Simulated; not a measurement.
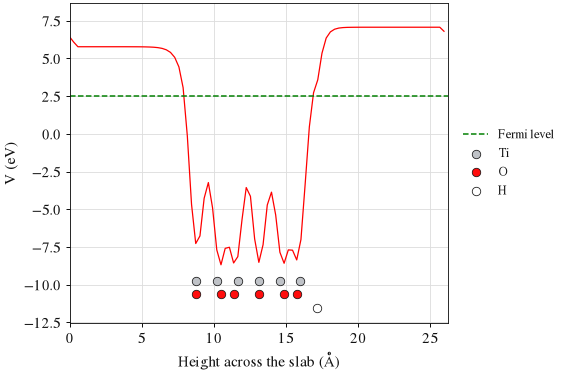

Plane-averaged electrostatic potential energy of an electron across the slab; circles at the bottom mark the heights of the atoms (positions after relaxation).

The input:

```
crystal:
  lattice:
    - [2.8742045074, 0.0, 0.0]
    - [0.0, 5.0176385908, 0.0]
    - [0.0, 0.0, 26.2423374777]
  atoms:
    - { symbol: Ti, position: [0.0, 0.5, 0.3239040732] }
    - { symbol: O, position: [0.0, 0.8934205613, 0.3239040732] }
    - { symbol: Ti, position: [0.5, 0.0, 0.3790998993] }
    - { symbol: O, position: [0.0, 0.3032897194, 0.3890495919] }
    - { symbol: O, position: [0.0, 0.8032897194, 0.4243460329] }
    - { symbol: Ti, position: [0.5, 0.5, 0.4342957254] }
    - { symbol: Ti, position: [0.0, -0.0046169668, 0.4902203103] }
    - { symbol: O, position: [0.0, 0.3901237245, 0.4892246844] }
    - { symbol: Ti, position: [0.5, 0.496145933, 0.5437119181] }
    - { symbol: O, position: [0.0, 0.797020482, 0.5586752194] }
    - { symbol: O, position: [0.0, 0.3023990377, 0.5910182694] }
    - { symbol: Ti, position: [0.5, 0.0261730721, 0.5917458027] }
    - { symbol: H, position: [0.8333333333, 0.0418641973, 0.6550023628] }
basis:
  ecutwfc: 420
kpoints:
  mp_grid: { grid: [10, 6, 1] }
hamiltonian:
  xc: pbe
scf:
  occupations: { method: gaussian, width: 0.1 }
output:
  forces: true
  eigenvalues: true
  write_density: true
  write_potential: true
  elf: true
  volumetric_format: npy
relax:
  adjacent_minimum: "off"
  f_tol: 0.03
  max_steps: 70
  constraints: [{ sites: [0, 1, 2, 3, 4, 5] }]
efield:
  axis: 3
  dipole_correction: true
  ramp_width: 0.04
```

Command:
```bash
dft run input.yaml --threads 2 --pin off --max-ram 5120MiB --backend cpu --events-out ev --progress --plain --runs-dir out
```

Q: What is the work function?

A: The work function is 4.54 eV at the right face and 3.25 eV at the left.

Q: Do the two faces differ, and what does that say about the slab's dipole?

A: The vacuum level is 1.29 eV higher at the right than at the left, so the slab carries a dipole along its normal; the ramp in the vacuum, at or near the edge of the plot, is the dipole correction that keeps each side flat. Some atoms were held fixed in the relaxation, which can itself make the faces differ.

Q: How thick are slab and vacuum?

A: The outermost atoms are 8.4 Å apart, which leaves 17.9 Å of vacuum in a cell 26.2 Å high.

The electron count is odd and the run has no spin polarisation, so a magnetic state may lie lower.

The PBE relaxation behind this (13 atoms in its input) took 3.1 min on 2 threads of Intel Xeon 6975P-C (Granite Rapids), with a peak memory of 1.1 GiB. The host was shared, so the time is rough. The program was a development build.
